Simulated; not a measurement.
**Single-point calculation of KBr**

The run: single-point calculation of KBr (Fm-3m, 2 atoms in the cell). Method and program: DFT PBEsol, scalar-relativistic, plane waves, PAW, no spin polarisation.

The structure derives from an entry of the Crystallography Open Database.

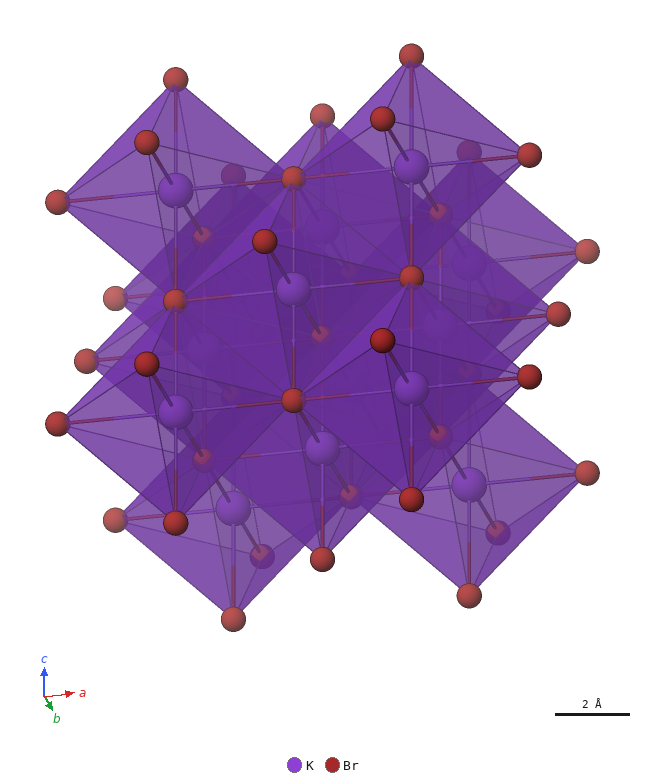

*The structure (polyhedral view of the cell 4 times as large as that of the calculation, set on its symmetry axes, seen at an oblique angle; polyhedra are completed across the faces of the cell).*

### Key numbers

| quantity | value |
| --- | --- |
| outcome | converged |
| space group (tolerance 0.01 Å) | Fm-3m (225) |
| electrons treated | 16 |
| free energy | −4255.9825 eV |
| Fermi energy | 3.121 eV |
| gap on the k-point mesh | 4.28 eV |
| pressure | −0.33 GPa |
| largest force (length of the vector) | under 0.001 eV/Å |
| hardware | 1 thread of Arm Neoverse N1, 98 GiB of memory available, shared host |
| wall time | 11 s |
| peak memory | 0.3 GiB |

### Input
```yaml
crystal:
  lattice:
    - [0.0, 3.3, 3.3]
    - [3.3, 0.0, 3.3]
    - [3.3, 3.3, 0.0]
  atoms:
    - { symbol: K, position: [0.0, 0.0, 0.0] }
    - { symbol: Br, position: [0.5, 0.5, 0.5] }
basis:
  ecutwfc: 420
  fft_grid_basis: typed
kpoints:
  mp_grid: { grid: [8, 8, 8] }
hamiltonian:
  xc: pbesol
  pseudopotentials: { kind: paw }
scf:
  occupations: { method: gaussian, width: 0.05 }
output:
  forces: true
  stress: true
  eigenvalues: true
  bader: true
  write_density: true
  volumetric_format: npy
```

Launched with:
```bash
dft run input.yaml --threads 1 --pin off --max-ram 2560MiB --backend cpu --events-out ev --progress --plain --runs-dir out
```

### Output
```
Engine: dft, aarch64-unknown-linux-gnu
Pseudopotentials: kind: paw
Pseudopotential: K, paw, valence charge 9, recommended cutoff 420 eV (normal), K.paw
Pseudopotential: Br, paw, valence charge 7, recommended cutoff 420 eV (normal), Br.paw
Functional definition: PBEsol
  exchange = pbesol_x
  correlation = pbesol_c
Crystal: 2 atoms, lattice volume = 71.874 Å³
Basis set: ecut = 420 eV, 1411 PW (Γ), exchange–correlation on 64×64×64 points (8 copies of the dense FFT grid, shifted against one another)
Bands: 12, of which v1, the nominal top of the filled ones, is band 8 counted from 1 (7 counted from 0)
Symmetry: 48 space group operations
Space group: Fm-3m (ITA 225), of the structure as read, at distance tolerance 4.2e-5 Å
k-points: 29 of 512
Non-local potential: K, projectors of the file, l = 0: 3, l = 1: 2, l = 2: 2
Non-local potential: Br, projectors of the file, l = 0: 2, l = 1: 2, l = 2: 2
PAW form: soft (Blöchl's): semilocal exchange-correlation on the pseudo side does not see the compensation charge
PAW frozen core: K, regenerated for the run's functional, and the local potential with it (the file was generated under x = pbe(κ = 0.804, μ = 0.2195149727645171), c = pbe(β = 0.06672455060314922))
PAW frozen core: Br, regenerated for the run's functional, and the local potential with it (the file was generated under x = pbe(κ = 0.804, μ = 0.2195149727645171), c = pbe(β = 0.06672455060314922))
PAW one-centre angular grid: K, 110 points (default); XC on 64 Gauss nodes
PAW one-centre angular grid: Br, 110 points (default); XC on 64 Gauss nodes
Initial density: superposition of atomic densities (neutral atoms: chi_scale 0, normalization atom), corrected by the library's trained network
Initial wavefunctions: pseudopotential atomic-orbital guess
Functional: x = pbesol(κ = 0.804, μ = 0.12345679012345678), c = pbesol(β = 0.046)
SCF iter   1: F=—  HF=-4255.983622 eV  |F-HF|=—  |Δ(HF+E_count)|=         —  Δρ=1.93e-3  dr2=2.68e-3  ethr=1.77e-3  ⟨swp⟩=6.6  Hψ=2323  notcnv=0
preconditioner: auto → none  [insulator: Δε(μ)=4.259 eV  Ē_g=14.620 eV  σ=0.050 eV  W_gap=1.00  n_scr=14 (ndim 8)  ℏωp=16.4 eV  f_vac=0.056  D(μ)=0.00/eV (n_scr^D=0)  ε∞_Penn≈2.3]
SCF iter   2: F=—  HF=-4255.982534 eV  |F-HF|=—  |Δ(HF+E_count)|=   1.09e-3  Δρ=7.79e-4  dr2=2.76e-4  ethr=1.68e-5  ⟨swp⟩=2.5  Hψ=862  notcnv=0
SCF iter   3: F=—  HF=-4255.982524 eV  |F-HF|=—  |Δ(HF+E_count)|=   9.88e-6  Δρ=1.91e-4  dr2=1.12e-5  ethr=1.72e-6  ⟨swp⟩=2.0  Hψ=548  notcnv=0
SCF iter   4: F=—  HF=-4255.982527 eV  |F-HF|=—  |Δ(HF+E_count)|=   2.30e-6  Δρ=5.46e-5  dr2=4.02e-6  ethr=6.97e-8  ⟨swp⟩=2.0  Hψ=551  notcnv=0
SCF iter   5: F=—  HF=-4255.982525 eV  |F-HF|=—  |Δ(HF+E_count)|=   1.39e-6  Δρ=9.68e-6  dr2=1.26e-7  ethr=2.51e-8  ⟨swp⟩=2.0  Hψ=434  notcnv=0
SCF iter   6: F=-4255.982525 eV  HF=-4255.982525 eV  |F-HF|=7.51e-9  |Δ(HF+E_count)|=   1.41e-8  Δρ=3.16e-6  dr2=1.01e-8  ethr=6.25e-10  ⟨swp⟩=6.3  Hψ=1683  notcnv=0
SCF 1 converged in 6 iterations: F = -4255.982525 eV  dr2 = 1.01e-8
  greatest PAW one-centre occupation: 0.987 electrons in one spin orbital (limit 2), on the K atom at site 0 (counted from 0), in its partial waves of l = 0
```

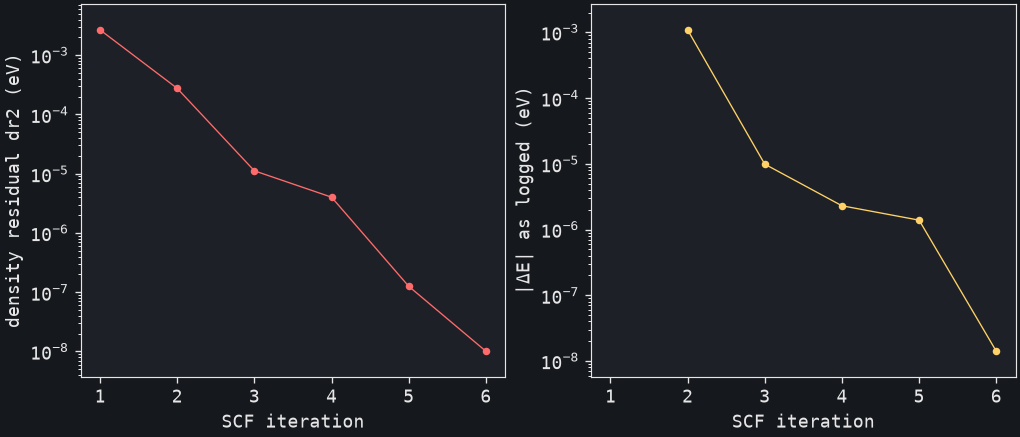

*Convergence of the self-consistent field: density residual dr2 and size of the energy change against the SCF iteration.*

The residual falls at every step.

```
SCF converged after 6 iterations
Free energy (F): -4255.982525 eV
Harris-Foulkes:  -4255.982525 eV  (|F-HF|=7.51e-9)
Internal energy: -4255.982525 eV  (E = F + TS)
E sigma→0 (E₀):  -4255.982525 eV
Fermi energy:    3.121047 eV
--- Per-component energies (eV) ---
  E_band       = -134.121800
  E_kinetic    = 387.823101
  E_local      = -838.936722  (includes V_loc(G=0)·N_el)
  E_nonlocal   = 84.007050
  E_hartree    = 271.119947
  E_xc         = -395.678153
  E_vxc        = -268.337005  (∫ρ·V_xc dr)
  E_paw        = -2964.532054  (= ΣΔE_a)
  E_vpaw       = -40.916857  (= ΣTr[D̂ρ^β])
  E_aug_tail   = -0.000004  (compensation charges beyond the density's cutoff)
  E_ewald      = -799.985846
  E_core_change = 0.200155  (= ΣΔE_core)
  E_smearing   = -0.000000  (= −TS)
  E_closure    = 0.000000  (closes the sum)
  Σ components = -4255.982525   (vs F -4255.982525, Δ=0.00e0)
--- Forces (eV/Å), atoms counted from 1 ---
  atom   1  K     -0.00000000    -0.00000000     0.00000000
  atom   2  Br     0.00000000    -0.00000000     0.00000000
  max |Σ_I F_I| component: 3.62e-30 eV/Å
--- Stress (GPa, compression-positive) ---
       -0.328926       0.000000      -0.000000
        0.000000      -0.328926      -0.000000
       -0.000000      -0.000000      -0.328926
  P = ⅓ Tr σ = -0.3289 GPa (-3.289 kbar)
--- Band table (eV; the first three rows and the last of 29) ---
  k-point 0: bands = ["-26.6292", "-11.3289", "-10.1744", "-10.1744", "-10.1744", "0.9799", "0.9799", "0.9799", "5.2615", "8.5126", "8.5126", "8.5126"]
  k-point 1: bands = ["-26.6284", "-11.3560", "-10.1753", "-10.1753", "-10.1372", "0.7489", "0.9263", "0.9263", "5.6596", "8.3978", "8.6985", "8.6985"]
  k-point 2: bands = ["-26.6263", "-11.4155", "-10.1773", "-10.1773", "-10.0528", "0.2897", "0.8025", "0.8025", "6.5247", "8.3660", "9.2169", "9.2169"]
  k-point 28: bands = ["-26.6216", "-11.3188", "-10.2402", "-10.2402", "-10.0869", "0.3795", "0.3795", "0.4313", "8.2557", "8.2557", "9.1560", "9.8909"]
--- Bader charges: 2 sites ---
  site symbol  charge [e]  shift [e]
     0      K      0.8225     0.0000
     1     Br     -0.8225     0.0000
  estimated error of the sums over rays = 9.9e-5 e
```

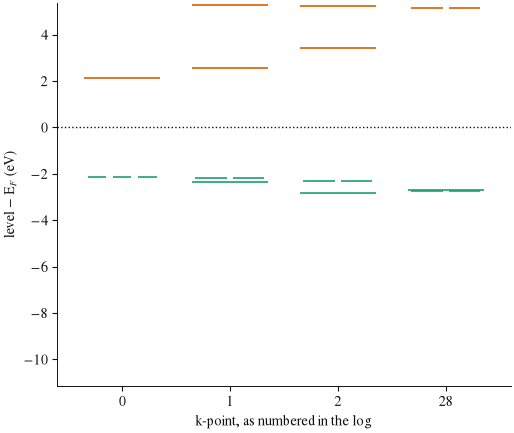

*Kohn–Sham levels near the Fermi level (dotted) at the few k-points that the log prints; levels within 0.02 eV of each other stand side by side.*

Among these points the highest filled and lowest empty levels are 4.28 eV apart, which is the gap on the mesh.
